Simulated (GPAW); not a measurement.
# How NaCl refracts light

NaCl (space group Fm3̄m, No. 225), a = 5.620 Å. The response was computed with LDA in GPAW, with local fields in the random-phase approximation (RPA), on a mesh of 16 × 16 × 16 k-points, with Lorentzian lines of 0.30 eV full width, widened afterwards by a Gaussian of 0.36 eV to dampen the ripples of the k-mesh. The curves follow from the dielectric function.

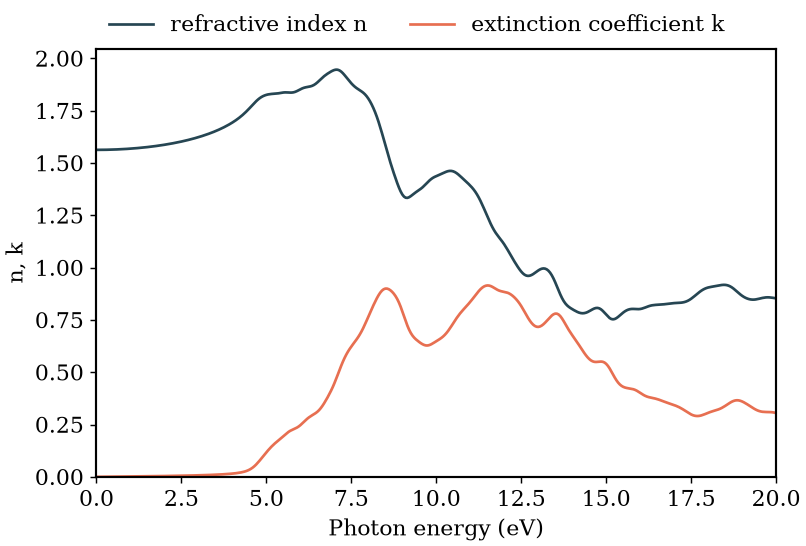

Far below the gap n is 1.56, and at 3 eV it has grown to 1.62. The smallest vertical gap on the mesh is 4.74 eV. n is largest at 7.1 eV, with 1.95.

Weak waves in the curves can still stem from the k-mesh. Excitons, which would raise the index near the gap, are left out. LDA as a rule gives too small a gap, and with it too large a refractive index.

Measured cost of this study's runs, whether or not they are used above (GPAW, LDA, NaCl, 2 atoms, cutoff 500 eV), all on 1 thread of Arm Neoverse V1, shared host:

| run | k-mesh | local-field cutoff | wall time |
| --- | --- | --- | --- |
| SCF | 7×7×7 | – | 5.6 s |
| states at fixed density | 16×16×16 | – | 2.2 min |
| dielectric function | 16×16×16 | 50 eV | 17 s |

Each time is that of one step. Some steps read the files of earlier runs, which need not all be listed here.
